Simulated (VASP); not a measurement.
# LaIrGe₃: electron bands

LaIrGe₃, tetragonal, space group I4mm (No. 107), with a = 4.387 Å and c = 9.967 Å. These bands were calculated in VASP with the r²SCAN functional (10 × 10 × 10 k-points). Zero is the Fermi level.

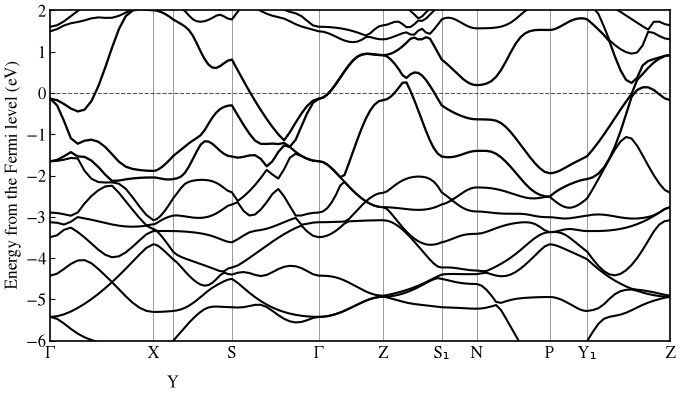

There is no gap: three bands pass through the Fermi level on the path. The lowest of them runs from −2.51 eV at P to 0.26 eV between Z and S₁ (about 40 % of the way from Z). Another, higher up, runs from −1.94 eV at P to 0.95 eV between Z and Γ (about 27 % of the way from Z). Spin–orbit coupling is left out; with Ir in the crystal it would split and shift some of these bands, gaps included.

Run time: 8.7 min on 4 MPI ranks of Intel Xeon 6975P-C (Granite Rapids), shared host (VASP, SCF and bands, r2SCAN, LaGe3Ir, 5 atoms, k-mesh 10×10×10, cutoff 410 eV).
